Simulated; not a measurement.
# Angle-resolved view of the (001) face of SnS2 (6-atom slab), part 3 of 4

Wanted: the bands by layer, the work function or ionisation potential, and valence spectra of the (001) face of SnS2 (6-atom slab).

DFT, PBE, plane-wave PAW, default files, scalar-relativistic (the session's first sound run).

So far, gap on the k-mesh (eV): step 2 (the crystal that the slab is cut from) 1.42.

## Step 4: Bands by layer (continued)

Regions along c: top from 13.1 to 19.3 Å, middle from 9.8 to 12.0 Å. The middle region lies between layers and holds no atom.

States with weight above 0.08 nearest the zero at K of the zone, within the window kept, -7.0 to 5.7 eV (levels that the program groups as degenerate share a row):

| E (eV) | weight, total | weight, top | weight, middle |
| --- | --- | --- | --- |
| -6.92 | 1.00 | 0.38 | 0.02 |
| -3.80 | 2.00 | 0.61 | 0.28 |
| -3.53 | 2.00 | 0.69 | 0.15 |
| -3.36 | 1.00 | 0.28 | 0.10 |
| -3.17 | 1.00 | 0.28 | 0.06 |
| -1.06 | 2.00 | 0.61 | 0.42 |
| -0.53 | 2.00 | 0.58 | 0.34 |
| 2.27 | 1.00 | 0.30 | 0.20 |
| 2.78 | 1.00 | 0.32 | 0.11 |
| 5.61 | 2.00 | 0.70 | 0.35 |

States with weight above 0.08 nearest the zero at Γ of the zone, within the window kept, -7.0 to 5.7 eV (levels that the program groups as degenerate share a row):

| E (eV) | weight, total | weight, top | weight, middle |
| --- | --- | --- | --- |
| -1.47 | 1.00 | 0.30 | 0.24 |
| -0.54 | 1.00 | 0.32 | 0.22 |
| -0.52 | 2.00 | 0.50 | 0.18 |
| -0.47 | 2.00 | 0.63 | 0.12 |
| -0.15 | 2.00 | 0.64 | 0.14 |
| -0.08 | 2.00 | 0.52 | 0.17 |
| 2.25 | 1.00 | 0.34 | 0.09 |
| 2.87 | 1.00 | 0.34 | 0.09 |
| 3.87 | 1.00 | 0.30 | 0.06 |
| 3.89 | 1.00 | 0.33 | 0.06 |

States with weight above 0.08 nearest the zero at M of the zone, within the window kept, -7.0 to 5.7 eV (levels that the program groups as degenerate share a row):

| E (eV) | weight, total | weight, top | weight, middle |
| --- | --- | --- | --- |
| -2.44 | 1.00 | 0.29 | 0.25 |
| -2.29 | 1.00 | 0.30 | 0.06 |
| -2.20 | 1.00 | 0.33 | 0.04 |
| -1.98 | 1.00 | 0.34 | 0.15 |
| -0.79 | 1.00 | 0.29 | 0.26 |
| -0.59 | 1.00 | 0.32 | 0.18 |
| -0.43 | 1.00 | 0.28 | 0.11 |
| -0.25 | 1.00 | 0.26 | 0.09 |
| 1.45 | 1.00 | 0.32 | 0.11 |
| 1.62 | 1.00 | 0.34 | 0.11 |

The largest force component on a free atom is 0.019 eV/Å, so the atoms are at rest for these settings too.

## Step 5: With spin–orbit coupling

This step: DFT, PBE, plane-wave PAW, default files, with spin-orbit coupling.

Spin–orbit coupling splits and shifts levels of heavy atoms, so the bands are solved again with spinors.

File input.yaml:

```yaml
crystal:
  lattice:
    - [3.639, 0.0, 0.0]
    - [-1.8195, 3.1514664444, 0.0]
    - [0.0, 0.0, 21.802]
  atoms:
    - { symbol: S, position: [0.6666666667, 0.3333333333, 0.7048883799] }
    - { symbol: Sn, position: [0.0, 0.0, 0.6361686061] }
    - { symbol: S, position: [0.3333333333, 0.6666666667, 0.567287405] }
    - { symbol: S, position: [0.6666666667, 0.3333333333, 0.432712595] }
    - { symbol: Sn, position: [0.0, 0.0, 0.3638313939] }
    - { symbol: S, position: [0.3333333333, 0.6666666667, 0.2951116201] }
kpoints:
  mp_grid: { grid: [12, 12, 1] }
  band_path:
    path:
      - [0.3333333333333, 0.3333333333333, 0.0]
      - [0.0, 0.0, 0.0]
      - [0.5, 0.0, 0.0]
      - [0.3333333333333, 0.3333333333333, 0.0]
    npoints: 20
scf:
  occupations: { method: fermi_dirac, width: 0.02 }
  n_extra_bands: 16
hamiltonian:
  xc: pbe
  pseudopotentials: { kind: paw_fr }
output:
  forces: true
  write_potential: true
  volumetric_format: []
  fatbands: true
magnetization:
  noncollinear: true
  spin_orbit: true
```

On the command line:

```console
$ dft run input.yaml --threads 2 --pin off --max-ram 4096MiB --backend cpu --events-out ev --progress --plain --runs-dir out
```

Numbers of over 12 decimals in the logs are rounded to 6 here.

The program printed:

```text
[...]
non-collinear run that drives no moment, with spin-orbit: no starting moment large enough to seed its density (crystal.atoms[].spin), no starting occupations that ask for one, no magnetisation constraint and no magnetic field, so the semilocal B_xc is pinned to zero
Crystal: 6 atoms, lattice volume = 250.029 Å³
Basis set: ecut = 420 eV, 4789 PW (Γ), exchange–correlation on 50×50×300 points (8 copies of the dense FFT grid, shifted against one another)
Bands: 68, of which v1, the nominal top of the filled ones, is band 52 counted from 1 (51 counted from 0)
Symmetry: 12 space group operations + 12 with time reversal
[...]
k-points: 19 of 144
Projection manifold: j_resolved (fully-relativistic pseudo-atomic orbitals)
[...]
SCF iter   1: F=—  HF=-15664.163560 eV  |F-HF|=—  |Δ(HF+E_count)|=         —  Δρ=3.12e-2  dr2=3.52e0  dr2_m=0.00e0 (ungated)  ethr=3.10e-3  |M|=0.00e0 ∫|m|=0.00e0 μB  |m|>n=0.0e0 m-floor=0.0e0 τ_xc=0.0e0  β_m=0.30  ⟨swp⟩=8.5  Hψ=3499  notcnv=0  defer=30
[...]
spin=Noncollinear: Resta preconditioning applied to the charge; magnetization (m_x, m_y, m_z) channels mix plain (no charge-response kernel on spin).
SCF iter   2: F=—  HF=-15663.373246 eV  |F-HF|=—  |Δ(HF+E_count)|=   7.90e-1  Δρ=1.92e-2  dr2=9.52e-1  dr2_m=0.00e0 (ungated)  ethr=3.10e-3  |M|=0.00e0 ∫|m|=0.00e0 μB  |m|>n=0.0e0 m-floor=0.0e0 τ_xc=0.0e0  β_m=0.46  ⟨swp⟩=2.7  Hψ=1048  notcnv=0  defer=224
[...]
SCF iter   9: F=-15663.171038 eV  HF=-15663.171038 eV  |F-HF|=6.65e-9  |Δ(HF+E_count)|=   7.36e-8  Δρ=1.76e-6  dr2=6.12e-9  dr2_m=0.00e0 (ungated)  ethr=1.92e-10  |M|=0.00e0 ∫|m|=0.00e0 μB  |m|>n=0.0e0 m-floor=0.0e0 τ_xc=0.0e0  ⟨swp⟩=20.1  Hψ=6423  notcnv=0
SCF 1 converged in 9 iterations: F = -15663.171038 eV  dr2 = 6.12e-9
[...]
WARN: The input density's exchange-correlation potential varies sharply where the density is thin. Do not read a vacuum level from v_tot or v_xc, or from such a field of the output density. On a cell that repeats whose density bears no net charge and no dipole along the vacuum's axis use v_es (v_loc + v_h of the components); under efield.dipole_correction with no amplitude use v_es + v_field, which holds any external [...]
SCF converged after 9 iterations
Magnetization: |M| = 0.0000 μB,  M = (+0.0000, +0.0000, +0.0000) μB
Absolute magnetization: 0.0000 μB (∫|m|)
  site 0: m = (+0.0000, +0.0000, +0.0000) μB, |m| = 0.0000 μB  (R = 1.06 Å)
  site 1: m = (+0.0000, +0.0000, +0.0000) μB, |m| = 0.0000 μB  (R = 1.06 Å)
  site 2: m = (+0.0000, +0.0000, +0.0000) μB, |m| = 0.0000 μB  (R = 1.07 Å)
  site 3: m = (+0.0000, +0.0000, +0.0000) μB, |m| = 0.0000 μB  (R = 1.07 Å)
  site 4: m = (+0.0000, +0.0000, +0.0000) μB, |m| = 0.0000 μB  (R = 1.06 Å)
  site 5: m = (+0.0000, +0.0000, +0.0000) μB, |m| = 0.0000 μB  (R = 1.06 Å)
Free energy (F): -15663.171038 eV
[...]
Internal energy: -15663.171038 eV  (E = F + TS)
E sigma→0 (E₀):  -15663.171038 eV
Fermi energy:    1.190825 eV
[...]
--- Forces (eV/Å), atoms counted from 1 ---
  atom   1  S      0.00000000    -0.00000000     0.01499605
  atom   2  Sn     0.00000000     0.00000000     0.00563093
  atom   3  S      0.00000000     0.00000000     0.13053075
  atom   4  S     -0.00000000    -0.00000000    -0.13053075
  atom   5  Sn    -0.00000000    -0.00000000    -0.00563093
  atom   6  S      0.00000000     0.00000000    -0.01499605
  max |Σ_I F_I| component: 1.89e-17 eV/Å
--- Band table (eV; the first three rows and the last of 19) ---
  k-point 0: bands = [... 48 lower, 0.3430, 0.3430, 0.3906, 0.3906, 2.7007, 2.7007, 3.3281, 3.3281, ... 12 higher]
  k-point 1: bands = [... 48 lower, 0.3534, 0.3534, 0.4331, 0.4331, 3.0665, 3.0665, 3.4630, 3.4630, ... 12 higher]
  k-point 2: bands = [... 48 lower, 0.3420, 0.3420, 0.4521, 0.4521, 3.3058, 3.3058, 3.4820, 3.4820, ... 12 higher]
  k-point 18: bands = [... 48 lower, -0.0902, -0.0902, -0.0783, -0.0783, 2.7189, 2.7189, 3.2304, 3.2304, ... 12 higher]
```

Wall time 2.7 min (2 threads of Intel Xeon Platinum 8259CL at 2.50GHz (Skylake/Cascade Lake), shared host); peak memory 1.4 GiB.

Numbers from this step:

```yaml
free_energy: -15663.1710 eV
fermi_energy: 1.191 eV
gap_on_the_k_mesh: 1.456 eV
gap_on_the_path: 1.452 eV
least_direct_gap_on_the_path: 1.708 eV
valence_top_on_path: 0.004 eV
ionisation_potential_upper_face: 6.657 eV
upper_vacuum_level_less_the_lowest_empty_level_kohn_sham_affinity: 5.201 eV
ionisation_potential_lower_face: 6.657 eV
```

The electronic bands at the labelled points (eV, zero at the valence-band maximum; v1 is the highest filled band, c1 the lowest empty one):

| point | v4 | v3 | v2 | v1 | c1 | c2 | c3 | c4 |
| --- | --- | --- | --- | --- | --- | --- | --- | --- |
| K | -0.54 | -0.54 | -0.53 | -0.53 | 2.27 | 2.27 | 2.78 | 2.78 |
| Γ | -0.11 | -0.11 | -0.06 | -0.06 | 2.25 | 2.25 | 2.88 | 2.88 |
| M | -0.43 | -0.43 | -0.25 | -0.25 | 1.46 | 1.46 | 1.63 | 1.63 |
| K | -0.54 | -0.54 | -0.53 | -0.53 | 2.27 | 2.27 | 2.78 | 2.78 |

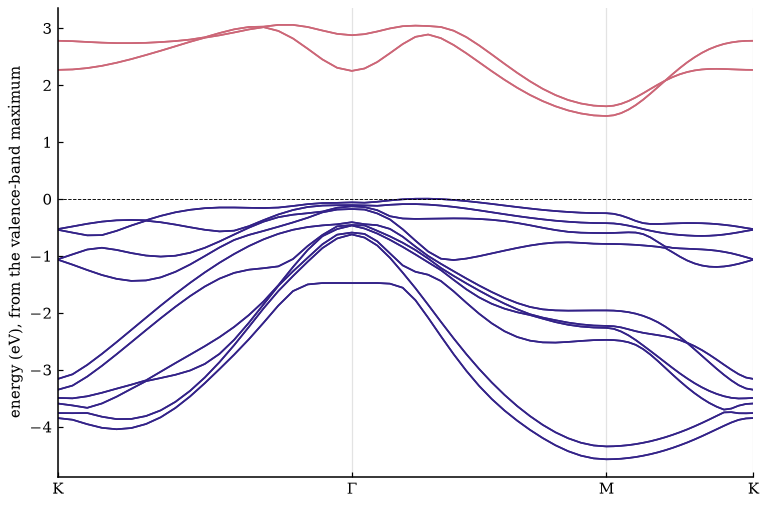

Electronic bands along the path; lines of filled and empty bands in two colours.

The two runs compared:

| quantity | this run | base run | difference |
| --- | --- | --- | --- |
| ionisation potential, upper face (eV) | 6.6569 | 6.6607 | -0.00380 |
| upper vacuum level less the lowest empty level (Kohn–Sham affinity) (eV) | 5.2007 | 5.2067 | -0.00600 |
| gap on the k-mesh (eV) | 1.4562 | 1.4540 | 0.00222 |

The path shows an indirect gap of 1.45 eV (valence top between Γ and M, conduction bottom at M). The least direct gap is 1.71 eV.

## Step 6: Core holes

This step: DFT, PBE, plane-wave PAW, default files, scalar-relativistic.

System of this step: SnS2. The cell holds 24 atoms: 16 S and 8 Sn. Its edges and angles: a = 7.278 Å, b = 7.278 Å, c = 21.802 Å, α = 90.0°, β = 90.0°, γ = 120.0°. It derives from SnS2. How the cell was made: stoichiometric; both faces alike. Regions: L1, 4 atoms (4 S); L2, 4 atoms (4 Sn); L3, 4 atoms (4 S); rest, 12 atoms (8 S and 4 Sn). Vacuum lies along c.

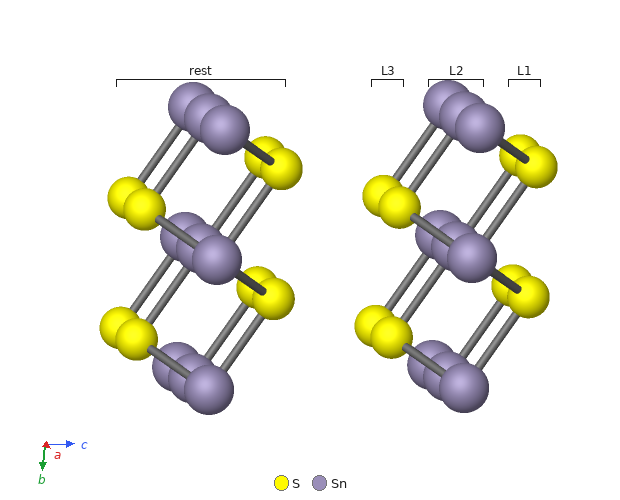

The cell of this step (sulfur yellow, tin purple). Some periodic images of atoms are drawn too.

XPS shifts tell sites apart. Each chosen atom gets a core hole in a self-consistent pass of its own, in a cell repeated 2×2×1 to part the hole from its images.

File input.yaml:

```yaml
crystal:
  lattice:
    - [7.278, 0.0, 0.0]
    - [-3.639, 6.3029328888, 0.0]
    - [0.0, 0.0, 21.802]
  atoms:
    - { symbol: S, position: [0.3333333333, 0.1666666667, 0.7048883799] }
    - { symbol: S, position: [0.3333333333, 0.6666666667, 0.7048883799] }
    - { symbol: S, position: [0.8333333333, 0.1666666667, 0.7048883799] }
    - { symbol: S, position: [0.8333333333, 0.6666666667, 0.7048883799] }
    - { symbol: Sn, position: [0.0, 0.0, 0.6361686061] }
    - { symbol: Sn, position: [0.0, 0.5, 0.6361686061] }
    - { symbol: Sn, position: [0.5, 0.0, 0.6361686061] }
    - { symbol: Sn, position: [0.5, 0.5, 0.6361686061] }
    - { symbol: S, position: [0.1666666667, 0.3333333333, 0.567287405] }
    - { symbol: S, position: [0.1666666667, 0.8333333333, 0.567287405] }
    - { symbol: S, position: [0.6666666667, 0.3333333333, 0.567287405] }
    - { symbol: S, position: [0.6666666667, 0.8333333333, 0.567287405] }
    - { symbol: S, position: [0.3333333333, 0.1666666667, 0.432712595] }
    - { symbol: S, position: [0.3333333333, 0.6666666667, 0.432712595] }
    - { symbol: S, position: [0.8333333333, 0.1666666667, 0.432712595] }
    - { symbol: S, position: [0.8333333333, 0.6666666667, 0.432712595] }
    - { symbol: Sn, position: [0.0, 0.0, 0.3638313939] }
    - { symbol: Sn, position: [0.0, 0.5, 0.3638313939] }
    - { symbol: Sn, position: [0.5, 0.0, 0.3638313939] }
    - { symbol: Sn, position: [0.5, 0.5, 0.3638313939] }
    - { symbol: S, position: [0.1666666667, 0.3333333333, 0.2951116201] }
    - { symbol: S, position: [0.1666666667, 0.8333333333, 0.2951116201] }
    - { symbol: S, position: [0.6666666667, 0.3333333333, 0.2951116201] }
    - { symbol: S, position: [0.6666666667, 0.8333333333, 0.2951116201] }
kpoints:
  mp_grid: { grid: [3, 3, 1] }
scf:
  occupations: { method: fermi_dirac, width: 0.02 }
  n_extra_bands: 8
hamiltonian:
  xc: pbe
  pseudopotentials: { kind: paw }
output:
  forces: true
  write_potential: true
  volumetric_format: []
  core_levels:
    shells: { S: "2p", Sn: "3d" }
    counted_from: conduction_bottom
    add_spin: false
```

The program printed:

```text
[...]
Crystal: 24 atoms, lattice volume = 1000.118 Å³
Basis set: ecut = 420 eV, 19405 PW (Γ), exchange–correlation on 100×100×300 points (8 copies of the dense FFT grid, shifted against one another)
Bands: 112, of which v1, the nominal top of the filled ones, is band 104 counted from 1 (103 counted from 0)
Symmetry: 48 space group operations
[...]
k-points: 3 of 9
[...]
SCF iter   1: F=—  HF=-62635.460365 eV  |F-HF|=—  |Δ(HF+E_count)|=         —  Δρ=1.11e-3  dr2=6.07e-2  ethr=1.77e-3  ⟨swp⟩=9.0  Hψ=1775  notcnv=0
[...]
SCF iter   8: F=-62635.449182 eV  HF=-62635.449182 eV  |F-HF|=9.59e-9  |Δ(HF+E_count)|=   6.52e-7  Δρ=8.81e-7  dr2=1.13e-8  ethr=4.81e-11  ⟨swp⟩=15.7  Hψ=2962  notcnv=0
SCF 1 converged in 8 iterations: F = -62635.449182 eV  dr2 = 1.13e-8
[...]
── core hole 1/3: 2p of S 0 ──
── 2p of S 0: 161.501 eV over the cell without the hole, in 14 iterations ──
── core hole 2/3: 3d of Sn 4 ──
── 3d of Sn 4: 485.322 eV over the cell without the hole, in 20 iterations ──
── core hole 3/3: 2p of S 8 ──
── 2p of S 8: 161.486 eV over the cell without the hole, in 14 iterations ──
SCF converged after 8 iterations
Free energy (F): -62635.449182 eV
[...]
Internal energy: -62635.449182 eV  (E = F + TS)
E sigma→0 (E₀):  -62635.449182 eV
Fermi energy:    1.187094 eV
[...]
--- Forces (eV/Å), atoms counted from 1 ---
  atom   1  S     -0.00000000    -0.00000000     0.01308440
  atom   2  S     -0.00000000    -0.00000000     0.01308440
  atom   3  S      0.00000000    -0.00000000     0.01308440
  atom   4  S     -0.00000000    -0.00000000     0.01308440
  atom   5  Sn     0.00000000     0.00000000     0.00447333
  atom   6  Sn    -0.00000000     0.00000000     0.00447333
  atom   7  Sn     0.00000000     0.00000000     0.00447333
  atom   8  Sn     0.00000000     0.00000000     0.00447333
  atom   9  S     -0.00000000     0.00000000     0.13305922
  atom  10  S      0.00000000     0.00000000     0.13305922
  atom  11  S      0.00000000     0.00000000     0.13305922
  atom  12  S     -0.00000000     0.00000000     0.13305922
  atom  13  S      0.00000000    -0.00000000    -0.13305922
  atom  14  S     -0.00000000    -0.00000000    -0.13305922
  atom  15  S      0.00000000    -0.00000000    -0.13305922
  atom  16  S      0.00000000    -0.00000000    -0.13305922
  atom  17  Sn    -0.00000000    -0.00000000    -0.00447333
  atom  18  Sn    -0.00000000    -0.00000000    -0.00447333
  atom  19  Sn     0.00000000    -0.00000000    -0.00447333
  atom  20  Sn     0.00000000    -0.00000000    -0.00447333
  atom  21  S     -0.00000000     0.00000000    -0.01308440
  atom  22  S     -0.00000000     0.00000000    -0.01308440
  atom  23  S      0.00000000     0.00000000    -0.01308440
  atom  24  S      0.00000000     0.00000000    -0.01308440
  max |Σ_I F_I| component: 5.90e-17 eV/Å
--- Band table (eV) ---
  k-point 0: bands = [... 100 lower, 0.3010, 0.3010, 0.3699, 0.3699, 1.9064, 1.9064, 1.9064, 2.0773, ... 4 higher]
  k-point 1: bands = [... 100 lower, 0.1419, 0.3016, 0.3444, 0.4537, 2.3598, 2.6158, 2.7319, 2.7319, ... 4 higher]
  k-point 2: bands = [... 100 lower, -0.0808, 0.2912, 0.2912, 0.2912, 2.7184, 3.2299, 3.2850, 3.2850, ... 4 higher]
--- Core levels from the conduction bottom, as differences alone (as output.core_levels.counted_from types it; a hole's nearest image at 7.3 Å) ---
  the holes have no spin, as output.core_levels.add_spin types it
  atom         alike  shell      binding/eV   shift/eV difference/eV images/eV   SCF
  S 0              8     2p               –     +0.000       161.501         –    14
  Sn 4             8     3d               –     +0.000       485.322         –    20
  S 8              8     2p               –     -0.014       161.486         –    14
  the dataset of S with a 2p hole: scattering error 0.001 eV (0.001 eV in the local channel); free atom: scalar-relativistic, large and small components
  the two lines of S's 2p: 2p1/2 +0.804 eV and 2p3/2 -0.402 eV off its levels, 1 : 2 in strength
  the dataset of Sn with a 3d hole: scattering error 0.004 eV; free atom: scalar-relativistic, large and small components
  the two lines of Sn's 3d: 3d3/2 +5.041 eV and 3d5/2 -3.361 eV off its levels, 2 : 3 in strength
```

Wall time 1.7 min (2 threads); peak memory 1.9 GiB; 3.3 min of CPU time.

Numbers from this step:

```yaml
free_energy: -62635.4492 eV
fermi_energy: 1.187 eV
symmetry_operations: 48
gap_on_the_k_mesh: 1.453 eV
ionisation_potential_upper_face: 6.656 eV
upper_vacuum_level_less_the_lowest_empty_level_kohn_sham_affinity: 5.204 eV
ionisation_potential_lower_face: 6.656 eV
```

Levels are total-energy differences with one electron taken from the core. The electron stays in the lowest empty state, so these are excitation energies, not binding energies. The hole's nearest image is 7.3 Å away, and the holes carry no spin, so absolute levels are rough.

| atom | region | shell | level (eV) | shift (eV) | potential at nucleus, shift (V) | j lines (eV) | doubts |
| --- | --- | --- | --- | --- | --- | --- | --- |
| S1 | layer 1 | 2p | 161.50 | +0.01 | -0.00 | 162.31 / 161.10 | - |
| Sn5 | layer 2 | 3d | 485.32 | - | +0.00 | 490.36 / 481.96 | - |
| S9 | layer 3 | 2p | 161.49 | +0.00 | +0.00 | 162.29 / 161.08 | - |

Levels of p, d and f shells are means over their two j lines, weighted by degeneracy; the splitting comes from the atom's own solve. Shifts count from the last listed atom of each element. With the electron kept in the cell, its attraction to the hole differs by site and enters these shifts. A higher potential at the nucleus binds core electrons more tightly, so that column is a rough initial-state shift.

The intensity has structure finer than the step of the table below, so its rows give means over 0.25 eV, whole bins alone (the curve runs from 160 to 164 eV). Peaks (eV: height): 161.085: 100, 162.304: 50.

The S 2p lines of the listed atoms alone (other atoms of the cell aren't counted), as Gaussians 0.3 eV wide, no depth weighting. Intensity against S 2p level; means over each step:

| S 2p level (eV) | intensity (%) |
| --- | --- |
| 160.25 | 0 |
| 160.50 | 0.0170 |
| 160.75 | 5.79 |
| 161.00 | 71.5 |
| 161.25 | 49.1 |
| 161.50 | 1.72 |
| 161.75 | 0.0324 |
| 162.00 | 5.61 |
| 162.25 | 40.9 |
| 162.50 | 17.2 |
| 162.75 | 0.340 |
| 163.00 | 2.1e-4 |

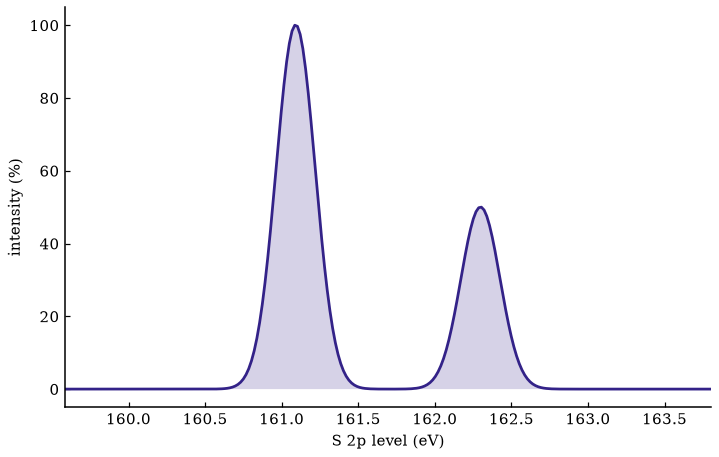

Intensity against S 2p level.

(Part 3 of 4 ends here.)

[Logs are printed without paths, hosts, clocks, repeated set-up lines and the standing remarks that a program may print on its own settings, such as how far it seeks lower states.]

[Hosts, paths, dates, database ids (printed as entryN), source tags and the programs' standing remarks are cut or masked in the printed files.]

[Maps of the electrostatic potential energy from the program leave out the sawtooth potential of an applied field or a dipole correction, so their vacuum need not be flat; work functions include it.]
